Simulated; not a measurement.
Geometry relaxation, with input and output: SiO$_{2}$ (part 1 of 3)

SiO$_{2}$ (I-42d, 6 atoms in the cell), computed with DFT PBEsol, scalar-relativistic, plane waves, PAW, no spin polarisation.

The structure derives from an entry of the Crystallography Open Database. It belongs to a series of runs on one base structure; here: relaxed under PBEsol. Figures and captions count atoms from 1; the log counts them from 0 in places.

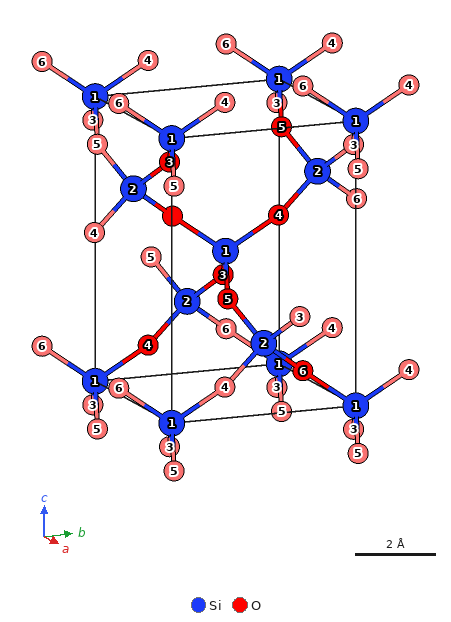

Fig. 1: The input geometry (ball-and-stick view of the cell 2 times as large as that of the calculation, set on its symmetry axes, seen slightly off an axis; neighbours outside the cell are drawn fainter; atoms are numbered from 1 in the order of the input). An atom can appear more than once, as a periodic image. Near neighbours in the periodic cell (some may lie outside the picture): Si has 4 O at 1.63 Å; O has 2 Si at 1.63 Å.

Input:
```yaml
crystal:
  lattice:
    - [-2.5148829811, 2.5148829811, 3.6880260206]
    - [2.5148829811, -2.5148829811, 3.6880260206]
    - [2.5148829811, 2.5148829811, -3.6880260206]
  atoms:
    - { symbol: Si, position: [0.0, 0.0, 0.0] }
    - { symbol: Si, position: [0.75, 0.25, 0.5] }
    - { symbol: O, position: [0.9666511996, 0.625, 0.8416511996] }
    - { symbol: O, position: [0.375, 0.2166511996, 0.3416511996] }
    - { symbol: O, position: [0.7833488004, 0.125, 0.1583488004] }
    - { symbol: O, position: [0.875, 0.0333488004, 0.6583488004] }
basis:
  ecutwfc: 420
kpoints:
  mp_grid: { grid: [6, 6, 6] }
hamiltonian:
  xc: pbesol
scf:
  occupations: { method: fixed }
output:
  forces: true
  stress: true
  eigenvalues: true
  write_density: true
  write_potential: true
  elf: true
  volumetric_format: npy
relax:
  adjacent_minimum: "off"
  f_tol: 0.001
  max_steps: 60
  cell: { stress_tol: 0.01 }
```

Launch command:
```bash
dft run input.yaml --threads 2 --pin off --max-ram 7168MiB --backend cpu --events-out ev --progress --plain --runs-dir out
```

What the program printed:
```
Engine: dft, x86_64-unknown-linux-gnu
Pseudopotentials: kind: paw
Pseudopotential: Si, paw, valence charge 4, recommended cutoff 420 eV (normal), Si.paw
Pseudopotential: O, paw, valence charge 6, recommended cutoff 420 eV (normal), O.paw
Functional definition: PBEsol
  exchange = pbesol_x
  correlation = pbesol_c
Crystal: 6 atoms, lattice volume = 93.302 Å³
Basis set: ecut = 420 eV, 1849 PW (Γ), exchange–correlation on 72×72×72 points (8 copies of the dense FFT grid, shifted against one another)
Bands: 22, of which v1, the nominal top of the filled ones, is band 16 counted from 1 (15 counted from 0)
Symmetry: 8 space group operations
Space group: I-42d (ITA 122), of the structure as read, at distance tolerance 4.5e-5 Å
k-points: 30 of 216 (time reversal used)
Non-local potential: Si, projectors of the file, l = 0: 2, l = 1: 2, l = 2: 2
Non-local potential: O, projectors of the file, l = 0: 2, l = 1: 2, l = 2: 1
PAW form: soft (Blöchl's): semilocal exchange-correlation on the pseudo side does not see the compensation charge
PAW frozen core: Si, regenerated for the run's functional, and the local potential with it (the file was generated under x = pbe(κ = 0.804, μ = 0.2195149727645171), c = pbe(β = 0.06672455060314922))
PAW frozen core: O, regenerated for the run's functional, and the local potential with it (the file was generated under x = pbe(κ = 0.804, μ = 0.2195149727645171), c = pbe(β = 0.06672455060314922))
PAW one-centre angular grid: Si, 110 points (default); XC on 64 Gauss nodes
PAW one-centre angular grid: O, 110 points (default); XC on 64 Gauss nodes
Initial density: superposition of atomic densities (neutral atoms: chi_scale 0, normalization atom), corrected by the library's trained network
Initial wavefunctions: pseudopotential atomic-orbital guess
Functional: x = pbesol(κ = 0.804, μ = 0.12345679012345678), c = pbesol(β = 0.046)
SCF iter   1: F=—  HF=-3493.256914 eV  |F-HF|=—  |Δ(HF+E_count)|=         —  Δρ=1.02e-2  dr2=7.22e-2  ethr=1.77e-3  ⟨swp⟩=5.0  Hψ=3350  notcnv=0  defer=110
preconditioner: auto → none  [insulator: Δε(μ)=5.591 eV  Ē_g=16.268 eV  n_scr=14 (ndim 8)  ℏωp=21.7 eV  f_vac=0.265  ε∞_Penn≈2.8]
SCF iter   2: F=—  HF=-3493.240685 eV  |F-HF|=—  |Δ(HF+E_count)|=   1.62e-2  Δρ=4.00e-3  dr2=9.54e-3  ethr=2.26e-4  ⟨swp⟩=2.1  Hψ=1355  notcnv=0  defer=118
SCF iter   3: F=—  HF=-3493.237794 eV  |F-HF|=—  |Δ(HF+E_count)|=   2.89e-3  Δρ=4.52e-4  dr2=5.61e-5  ethr=2.98e-5  ⟨swp⟩=2.0  Hψ=1036  notcnv=0  defer=119
SCF iter   4: F=—  HF=-3493.238119 eV  |F-HF|=—  |Δ(HF+E_count)|=   3.26e-4  Δρ=1.01e-4  dr2=7.24e-6  ethr=1.75e-7  ⟨swp⟩=2.0  Hψ=1156  notcnv=0  defer=119
SCF iter   5: F=—  HF=-3493.238119 eV  |F-HF|=—  |Δ(HF+E_count)|=   2.89e-7  Δρ=1.96e-5  dr2=2.25e-7  ethr=2.26e-8  ⟨swp⟩=2.7  Hψ=1153  notcnv=0  defer=119
SCF iter   6: F=-3493.238119 eV  HF=-3493.238119 eV  |F-HF|=3.38e-10  |Δ(HF+E_count)|=   8.27e-9  Δρ=1.04e-6  dr2=4.01e-10  ethr=3.13e-10  ⟨swp⟩=16.9  Hψ=5893  notcnv=0
SCF 1 converged in 6 iterations: F = -3493.238119 eV  dr2 = 4.01e-10
  greatest PAW one-centre occupation: 0.859 electrons in one spin orbital (limit 2), on the O atom at site 5 (counted from 0), in its partial waves of l = 0
relax step   1: F+E_penalty+E_count = -3493.23811891 eV  Δ(F+E_penalty+E_count) = +0.000e0 eV  max|allowed force component| = 1.190e-1 eV/Å  Δτ_max = 0.0000 Å  P = -2.084 GPa  Ω = 93.302 Å³  (6 SCF iters, dr2 threshold 1.00e-7 eV, accepted)
Crystal: 6 atoms, lattice volume = 92.655 Å³
Initial density: handed on by an earlier stage of this run
Initial wavefunctions: those handed on with the density
iter 1 solved again at ethr=5.29e-6 eV; its pass at ethr=3.10e-3 eV (dr2=1.69e-3 eV) is discarded
SCF iter   1: F=—  HF=-3493.246559 eV  |F-HF|=—  |Δ(HF+E_count)|=         —  Δρ=1.31e-3  dr2=1.44e-3  ethr=5.29e-6  ⟨swp⟩=2.0  Hψ=2581  notcnv=0  defer=120
preconditioner: auto → none  [insulator: Δε(μ)=5.762 eV  Ē_g=16.426 eV  n_scr=14 (ndim 8)  ℏωp=21.8 eV  f_vac=0.259  ε∞_Penn≈2.8]
SCF iter   2: F=—  HF=-3493.246154 eV  |F-HF|=—  |Δ(HF+E_count)|=   4.04e-4  Δρ=6.38e-4  dr2=1.88e-4  ethr=4.50e-6  ⟨swp⟩=2.0  Hψ=1120  notcnv=0  defer=120
SCF iter   3: F=—  HF=-3493.246151 eV  |F-HF|=—  |Δ(HF+E_count)|=   3.11e-6  Δρ=1.84e-4  dr2=1.95e-5  ethr=5.89e-7  ⟨swp⟩=2.0  Hψ=973  notcnv=0  defer=114
SCF iter   4: F=—  HF=-3493.246148 eV  |F-HF|=—  |Δ(HF+E_count)|=   3.49e-6  Δρ=3.57e-5  dr2=6.33e-7  ethr=6.08e-8  ⟨swp⟩=2.0  Hψ=1094  notcnv=0  defer=119
SCF iter   5: F=-3493.246148 eV  HF=-3493.246148 eV  |F-HF|=6.16e-9  |Δ(HF+E_count)|=   1.40e-7  Δρ=3.66e-6  dr2=7.50e-9  ethr=1.87e-9  ⟨swp⟩=14.5  Hψ=5936  notcnv=0
SCF 2 converged in 5 iterations: F = -3493.246148 eV  dr2 = 7.50e-9
  greatest PAW one-centre occupation: 0.860 electrons in one spin orbital (limit 2), on the O atom at site 5 (counted from 0), in its partial waves of l = 0
relax step   2: F+E_penalty+E_count = -3493.24614797 eV  Δ(F+E_penalty+E_count) = -8.029e-3 eV  max|allowed force component| = 5.909e-2 eV/Å  Δτ_max = 0.0016 Å  P = -1.101 GPa  Ω = 92.655 Å³  energy of the carried Pulay correction = +2.153e-3 eV  (5 SCF iters, dr2 threshold 6.00e-7 eV, accepted)
Crystal: 6 atoms, lattice volume = 91.916 Å³
iter 1 solved again at ethr=6.88e-6 eV; its pass at ethr=3.10e-3 eV (dr2=2.20e-3 eV) is discarded
SCF iter   1: F=—  HF=-3493.251429 eV  |F-HF|=—  |Δ(HF+E_count)|=         —  Δρ=1.50e-3  dr2=1.87e-3  ethr=6.88e-6  ⟨swp⟩=1.9  Hψ=2597  notcnv=0  defer=119
preconditioner: auto → none  [insulator: Δε(μ)=5.806 eV  Ē_g=16.491 eV  n_scr=14 (ndim 8)  ℏωp=21.9 eV  f_vac=0.256  ε∞_Penn≈2.8]
SCF iter   2: F=—  HF=-3493.250910 eV  |F-HF|=—  |Δ(HF+E_count)|=   5.20e-4  Δρ=7.33e-4  dr2=2.43e-4  ethr=5.83e-6  ⟨swp⟩=2.0  Hψ=1120  notcnv=0  defer=120
SCF iter   3: F=—  HF=-3493.250892 eV  |F-HF|=—  |Δ(HF+E_count)|=   1.73e-5  Δρ=2.16e-4  dr2=2.61e-5  ethr=7.58e-7  ⟨swp⟩=2.0  Hψ=973  notcnv=0  defer=119
SCF iter   4: F=—  HF=-3493.250888 eV  |F-HF|=—  |Δ(HF+E_count)|=   4.40e-6  Δρ=4.16e-5  dr2=8.52e-7  ethr=8.16e-8  ⟨swp⟩=2.0  Hψ=1094  notcnv=0  defer=120
SCF iter   5: F=-3493.250888 eV  HF=-3493.250888 eV  |F-HF|=7.94e-9  |Δ(HF+E_count)|=   1.88e-7  Δρ=4.19e-6  dr2=9.95e-9  ethr=1.87e-9  ⟨swp⟩=14.9  Hψ=6005  notcnv=0
SCF 3 converged in 5 iterations: F = -3493.250888 eV  dr2 = 9.95e-9
relax step   3: F+E_penalty+E_count = -3493.25088810 eV  Δ(F+E_penalty+E_count) = -4.740e-3 eV  max|allowed force component| = 9.885e-3 eV/Å  Δτ_max = 0.0022 Å  P = +0.032 GPa  Ω = 91.916 Å³  energy of the carried Pulay correction = +4.632e-3 eV  (5 SCF iters, dr2 threshold 6.00e-7 eV, accepted)
Crystal: 6 atoms, lattice volume = 91.846 Å³
Basis set: ecut = 420 eV, 1833 PW (Γ), exchange–correlation on 72×72×72 points (8 copies of the dense FFT grid, shifted against one another)
iter 1 solved again at ethr=9.54e-8 eV; its pass at ethr=3.10e-3 eV (dr2=3.05e-5 eV) is discarded
SCF iter   1: F=—  HF=-3493.251125 eV  |F-HF|=—  |Δ(HF+E_count)|=         —  Δρ=2.35e-4  dr2=3.31e-5  ethr=9.54e-8  ⟨swp⟩=2.5  Hψ=3014  notcnv=0  defer=99
preconditioner: auto → none  [insulator: Δε(μ)=5.793 eV  Ē_g=16.477 eV  n_scr=14 (ndim 8)  ℏωp=21.9 eV  f_vac=0.258  ε∞_Penn≈2.8]
SCF iter   2: F=—  HF=-3493.251170 eV  |F-HF|=—  |Δ(HF+E_count)|=   4.48e-5  Δρ=1.09e-4  dr2=4.22e-6  ethr=9.54e-8  ⟨swp⟩=2.5  Hψ=1005  notcnv=0  defer=46
SCF iter   3: F=—  HF=-3493.251170 eV  |F-HF|=—  |Δ(HF+E_count)|=   4.69e-7  Δρ=3.11e-5  dr2=5.18e-7  ethr=1.32e-8  ⟨swp⟩=2.7  Hψ=1036  notcnv=0  defer=46
SCF iter   4: F=—  HF=-3493.251170 eV  |F-HF|=—  |Δ(HF+E_count)|=   8.70e-8  Δρ=1.12e-5  dr2=4.18e-8  ethr=1.62e-9  ⟨swp⟩=2.0  Hψ=1005  notcnv=0  defer=46
SCF iter   5: F=-3493.251170 eV  HF=-3493.251170 eV  |F-HF|=8.23e-11  |Δ(HF+E_count)|=   1.92e-9  Δρ=2.04e-6  dr2=1.26e-9  ethr=1.91e-11  ⟨swp⟩=12.4  Hψ=5153  notcnv=0
SCF 4 converged in 5 iterations: F = -3493.251170 eV  dr2 = 1.26e-9
relax step   4: F+E_penalty+E_count = -3493.25117034 eV  Δ(F+E_penalty+E_count) = -2.822e-4 eV  max|allowed force component| = 8.270e-3 eV/Å  Δτ_max = 0.0019 Å  P = +0.025 GPa  Ω = 91.846 Å³  energy of the carried Pulay correction = +4.866e-3 eV  (5 SCF iters, dr2 threshold 6.11e-9 eV, accepted)
Crystal: 6 atoms, lattice volume = 91.642 Å³
iter 1 solved again at ethr=8.03e-7 eV; its pass at ethr=3.10e-3 eV (dr2=2.57e-4 eV) is discarded
SCF iter   1: F=—  HF=-3493.251983 eV  |F-HF|=—  |Δ(HF+E_count)|=         —  Δρ=6.80e-4  dr2=2.79e-4  ethr=8.03e-7  ⟨swp⟩=2.7  Hψ=2953  notcnv=0  defer=120
preconditioner: auto → none  [insulator: Δε(μ)=5.797 eV  Ē_g=16.477 eV  n_scr=14 (ndim 8)  ℏωp=21.9 eV  f_vac=0.256  ε∞_Penn≈2.8]
SCF iter   2: F=—  HF=-3493.251894 eV  |F-HF|=—  |Δ(HF+E_count)|=   8.91e-5  Δρ=3.12e-4  dr2=3.41e-5  ethr=8.03e-7  ⟨swp⟩=2.3  Hψ=966  notcnv=0  defer=84
SCF iter   3: F=—  HF=-3493.251938 eV  |F-HF|=—  |Δ(HF+E_count)|=   4.42e-5  Δρ=8.68e-5  dr2=3.82e-6  ethr=1.07e-7  ⟨swp⟩=2.4  Hψ=955  notcnv=0  defer=47
SCF iter   4: F=—  HF=-3493.251937 eV  |F-HF|=—  |Δ(HF+E_count)|=   7.36e-7  Δρ=3.28e-5  dr2=3.70e-7  ethr=1.19e-8  ⟨swp⟩=2.0  Hψ=1008  notcnv=0  defer=47
SCF iter   5: F=—  HF=-3493.251937 eV  |F-HF|=—  |Δ(HF+E_count)|=   4.44e-8  Δρ=6.68e-6  dr2=1.40e-8  ethr=1.16e-9  ⟨swp⟩=2.2  Hψ=979  notcnv=0  defer=47
SCF iter   6: F=-3493.251937 eV  HF=-3493.251937 eV  |F-HF|=5.64e-11  |Δ(HF+E_count)|=   2.50e-9  Δρ=5.05e-7  dr2=6.09e-11  ethr=1.34e-11  ⟨swp⟩=13.2  Hψ=5167  notcnv=0
SCF 5 converged in 6 iterations: F = -3493.251937 eV  dr2 = 6.09e-11
  greatest PAW one-centre occupation: 0.860 electrons in one spin orbital (limit 2), on the O atom at site 4 (counted from 0), in its partial waves of l = 0
relax step   5: F+E_penalty+E_count = -3493.25193716 eV  Δ(F+E_penalty+E_count) = -7.668e-4 eV  max|allowed force component| = 2.090e-3 eV/Å  Δτ_max = 0.0055 Å  P = -0.002 GPa  Ω = 91.642 Å³  energy of the carried Pulay correction = +5.555e-3 eV  (6 SCF iters, dr2 threshold 4.27e-9 eV, accepted)
Crystal: 6 atoms, lattice volume = 91.581 Å³
iter 1 solved again at ethr=6.57e-8 eV; its pass at ethr=3.10e-3 eV (dr2=2.10e-5 eV) is discarded
SCF iter   1: F=—  HF=-3493.252114 eV  |F-HF|=—  |Δ(HF+E_count)|=         —  Δρ=2.01e-4  dr2=2.43e-5  ethr=6.57e-8  ⟨swp⟩=2.9  Hψ=3006  notcnv=0  defer=62
preconditioner: auto → none  [insulator: Δε(μ)=5.799 eV  Ē_g=16.477 eV  n_scr=14 (ndim 8)  ℏωp=21.9 eV  f_vac=0.255  ε∞_Penn≈2.8]
SCF iter   2: F=—  HF=-3493.252158 eV  |F-HF|=—  |Δ(HF+E_count)|=   4.32e-5  Δρ=9.18e-5  dr2=3.05e-6  ethr=6.57e-8  ⟨swp⟩=2.2  Hψ=959  notcnv=0  defer=47
SCF iter   3: F=—  HF=-3493.252158 eV  |F-HF|=—  |Δ(HF+E_count)|=   5.82e-7  Δρ=2.64e-5  dr2=3.69e-7  ethr=9.54e-9  ⟨swp⟩=2.7  Hψ=1061  notcnv=0  defer=47
SCF iter   4: F=—  HF=-3493.252158 eV  |F-HF|=—  |Δ(HF+E_count)|=   6.62e-8  Δρ=9.49e-6  dr2=2.93e-8  ethr=1.15e-9  ⟨swp⟩=2.0  Hψ=1009  notcnv=0  defer=47
SCF iter   5: F=-3493.252158 eV  HF=-3493.252158 eV  |F-HF|=3.18e-11  |Δ(HF+E_count)|=   1.95e-9  Δρ=1.74e-6  dr2=8.60e-10  ethr=1.16e-11  ⟨swp⟩=12.6  Hψ=5095  notcnv=0
SCF 6 converged in 5 iterations: F = -3493.252158 eV  dr2 = 8.60e-10
relax step   6: F+E_penalty+E_count = -3493.25215817 eV  Δ(F+E_penalty+E_count) = -2.210e-4 eV  max|allowed force component| = 6.213e-5 eV/Å  Δτ_max = 0.0015 Å  P = -0.003 GPa  Ω = 91.581 Å³  energy of the carried Pulay correction = +5.762e-3 eV  (5 SCF iters, dr2 threshold 3.70e-9 eV, accepted)
Initial wavefunctions: pseudopotential atomic-orbital guess (no wavefunctions were taken with the density)
iter 1 solved again at ethr=7.15e-8 eV; its pass at ethr=3.10e-3 eV (dr2=2.29e-5 eV) is discarded
SCF iter   1: F=—  HF=-3493.246740 eV  |F-HF|=—  |Δ(HF+E_count)|=         —  Δρ=1.46e-4  dr2=2.81e-6  ethr=7.15e-8  ⟨swp⟩=3.4  Hψ=5200  notcnv=0  defer=120
preconditioner: auto → none  [insulator: Δε(μ)=5.799 eV  Ē_g=16.480 eV  n_scr=14 (ndim 8)  ℏωp=21.9 eV  f_vac=0.254  ε∞_Penn≈2.8]
SCF iter   2: F=—  HF=-3493.246796 eV  |F-HF|=—  |Δ(HF+E_count)|=   5.56e-5  Δρ=6.70e-5  dr2=8.01e-7  ethr=8.77e-9  ⟨swp⟩=2.0  Hψ=1036  notcnv=0  defer=116
SCF iter   3: F=—  HF=-3493.246797 eV  |F-HF|=—  |Δ(HF+E_count)|=   9.34e-7  Δρ=2.82e-5  dr2=1.24e-7  ethr=2.50e-9  ⟨swp⟩=2.0  Hψ=944  notcnv=0  defer=116
SCF iter   4: F=—  HF=-3493.246797 eV  |F-HF|=—  |Δ(HF+E_count)|=   1.70e-7  Δρ=1.86e-6  dr2=8.47e-10  ethr=3.87e-10  ⟨swp⟩=2.0  Hψ=1090  notcnv=0  defer=116
SCF iter   5: F=—  HF=-3493.246797 eV  |F-HF|=—  |Δ(HF+E_count)|=   1.39e-9  Δρ=2.21e-7  dr2=1.86e-11  ethr=2.65e-12  ⟨swp⟩=2.6  Hψ=1155  notcnv=0  defer=116
SCF iter   6: F=-3493.246797 eV  HF=-3493.246797 eV  |F-HF|=4.55e-13  |Δ(HF+E_count)|=  2.73e-12  Δρ=2.39e-8  dr2=2.50e-13  ethr=1.00e-12  ⟨swp⟩=13.7  Hψ=4471  notcnv=0
SCF 7 converged in 6 iterations: F = -3493.246797 eV  dr2 = 2.50e-13
```

Time and hardware: the PBEsol cell relaxation behind this (6 atoms in its input) took 35 s of wall time on 2 threads of AMD EPYC 7B13 (Zen 3), with a peak memory of 0.4 GiB. The host was shared, and the program was a development build.
